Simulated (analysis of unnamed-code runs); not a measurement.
# Polaron hop: electron on Mn in RbMnF₄

In RbMnF₄ (P2₁/c) one electron was added, which traps itself on a Mn atom with the lattice distorted round it. The picture follows the energy (PBEsol+U, 48 atoms) while all atoms move in a straight line from the structure with the electron on one atom to that with it on another, 3.9 Å away, keeping the lowest state found at each point.

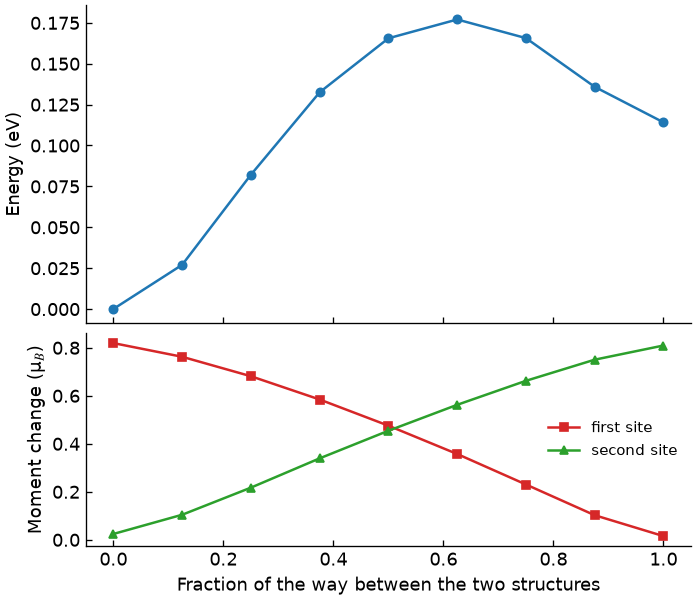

The energy rises to 0.18 eV at 0.625 of the way and the end lies 0.11 eV above the start. At the start the electron sits on the first Mn atom, whose moment differs from that in the host by 0.82 μB; at the end it sits on the second. At the top both atoms share it (0.36 and 0.56 μB). The straight line between the structures isn't the lowest path, and only a few of its points were run, so this is a rough figure for the barrier. Both the trapping and the barrier depend on the U that was chosen. Whether RbMnF₄ takes this structure at room conditions isn't tested here.

Unless a measurement is named, the values are calculated.

Wall times in the study that this comes from, which may hold more runs than are used here (PBEsol+U, spin-polarised, RbMnF4, 48 atoms, k-mesh 1×1×1, cutoff 420 eV), all on 4 threads of Intel Xeon Platinum 8581C at 2.30GHz (Emerald Rapids), shared host:

| run | charge | runs | wall time |
| --- | --- | --- | --- |
| relaxation of atoms | 0 | 1 | 24 s |
| relaxation of atoms | -1 | 2 | 33 to 60 s each |
| SCF, from a saved state | -1 | 10 | 7.9 to 12 s each |
| SCF | -1 | 1 | 12 s |

Each time is that of one step. Some steps read the files of earlier runs, which need not all be listed here.
